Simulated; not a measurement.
# 1T-MgBr₂ monolayer stretched by 3 %: density of states by element and shell

1T-MgBr₂ monolayer stretched by 3 %; a = 3.924 Å in the plane. A PBEsol calculation by the program (a plane-wave cutoff of 420 eV and 12 × 12 × 1 k-points). The curves are smoothed (Gaussian, σ = 0.1 eV). Zero is the top of the valence band. Much of the empty weight without a curve is what the projection leaves unassigned; the run counts them as Mg 3p, though other empty shells have a part in them.

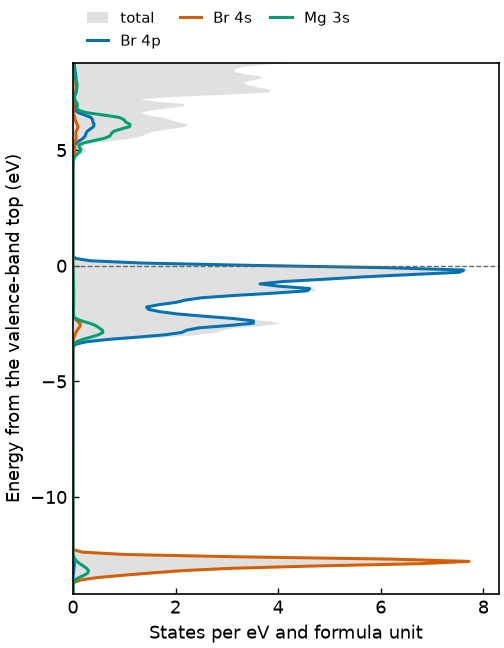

**Read off the gap.** About 4.7 eV.

**Which shell gives the states between −13.6 and −12.5 eV, and how many electrons per formula unit do they hold?** Nearly all Br 4s (95 %); 4 electrons.

**Which shell makes up most of the top of the valence band?** Br 4p alone, counted over the uppermost 1 eV.

PBEsol as a rule gives too small a gap.

Measured cost: 11 s on 4 threads of Intel Xeon at 2.50GHz (Skylake/Cascade Lake), shared host (SCF, states at listed k-points and DOS, PBEsol, MgBr2, 3 atoms, k-mesh 12×12×1, cutoff 420 eV).
